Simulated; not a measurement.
# Single-point calculation of ZnSiH$_{3}$

System: ZnSiH$_{3}$, multiplicity 2.
Method: UKS wB97M-V/def2-TZVPP.

The geometry comes from this level: PBE0-D4/def2-TZVP.

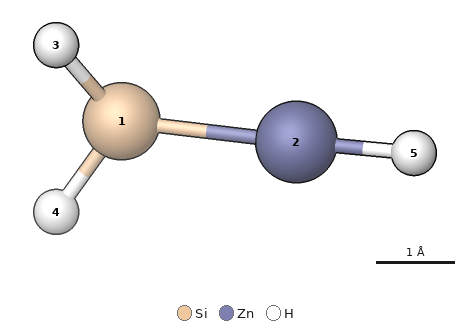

Fig. 1: The structure (ball-and-stick view, seen at a tilt; atoms are numbered from 1 in the order of the input). Sticks mark near contacts.

Summary

```json
{"quantity": "outcome", "value": "converged"}
{"quantity": "total energy", "value": "−56341.2563 eV"}
{"quantity": "⟨S²⟩", "value": "0.753"}
{"quantity": "SCF solution under orbital rotations", "value": "stable"}
{"quantity": "hardware", "value": "2 threads of Arm Neoverse V2, 23 GiB of memory available, shared host"}
{"quantity": "wall time", "value": "10 s (CPU time 19 s)"}
{"quantity": "peak memory", "value": "0.56 GiB"}
```

The input
```yaml
crystal:
  periodic: [false, false, false]
  atoms:
    - {symbol: Si, position_ang: [-0.264564, -0.900574, -0.148271]}
    - {symbol: Zn, position_ang: [0.556104, 1.287610, -0.108983]}
    - {symbol: H, position_ang: [-1.715491, -1.170119, -0.352163]}
    - {symbol: H, position_ang: [0.288546, -1.940976, 0.763302]}
    - {symbol: H, position_ang: [1.135405, 2.724059, -0.153883]}
basis:
  gaussian: {orbitals: def2-TZVPP}
magnetization: {spin_polarized: true, initial_magnetization: 1}
hamiltonian: {xc: {name: wB97M-V}}
```

Command:
```bash
dft run in.yaml --threads 2 --pin off --events-out ev --progress --plain --max-ram 4352MiB
```

Log
```
Functional definition: wB97M-V
  name "wB97M-V"
  cite "Mardirossian & Head-Gordon, J. Chem. Phys. 144, 214110 (2016) doi:10.1063/1.4952647"
  cite "Becke, J. Chem. Phys. 107, 8554 (1997) doi:10.1063/1.475007"
  cite "Vydrov & Van Voorhis, J. Chem. Phys. 133, 244103 (2010) doi:10.1063/1.3521275"
  # Of w^i u^j: cxij and so on, Table III.
  parameter omega = 0.3/bohr
  parameter cx = 0.15
  parameter cx01 = 1.007
  parameter cx10 = 0.259
  parameter css00 = 0.443
  parameter css04 = -1.437
  parameter css10 = -4.535
  parameter css20 = -3.390
  parameter css43 = 4.278
  parameter cos00 = 1.000
  parameter cos10 = 1.358
  parameter cos20 = 2.924
  parameter cos21 = -8.812
  parameter cos60 = -1.390
  parameter cos61 = 9.142
  parameter b = 6.0
  parameter c = 0.01
  gx(w, u) = 1 - cx + cx01*u + cx10*w
  gss(w, u) = css00 + css04*u^4 + css10*w + css20*w^2 + css43*w^4*u^3
  gos(w, u) = cos00 + cos10*w + (cos20 + cos21*u)*w^2 + (cos60 + cos61*u)*w^6
  exchange = spin_sum(e_x_unif_sr(omega)*gx(b97_w, b97_u_x)) + cx*exact_x_sr(omega) + exact_x_lr(omega)
  correlation = spin_sum(e_c_pw_mod_same_spin*gss(b97_w, b97_u_same))
      + integral(e_c_pw_mod_opposite_spin*gos(b97_w_opposite, b97_u_opposite)) + vv10(b, c)
1004 factors; their error is unknown
183 factors; integrals over basis functions are off by at most 2.6e-5 eV
mean field evaluation 1: about -56340.1327 eV, gradient 2.1e1 eV
mean field evaluation 2: about -56339.8182 eV, gradient 3.3e1 eV
mean field evaluation 4: about -56341.2000 eV, gradient 8.2e-1 eV
mean field evaluation 8: about -56341.2561 eV, gradient 9.4e-2 eV
mean field evaluation 16: about -56341.2562 eV, gradient 1.7e-4 eV
mean field -56341.25621778 eV, -2070.5029765282 hartree, gradient 6.2e-6 eV, S^2 0.752589; 0 other end points of the search recorded, 0 dependent functions left out
reference -56341.25626732 eV, -2070.5029783491 hartree; 24, 23 occupied and 124, 125 virtual orbitals, 1004 factors
Total energy: -56341.25626732 eV, -2070.5029783491 hartree
```
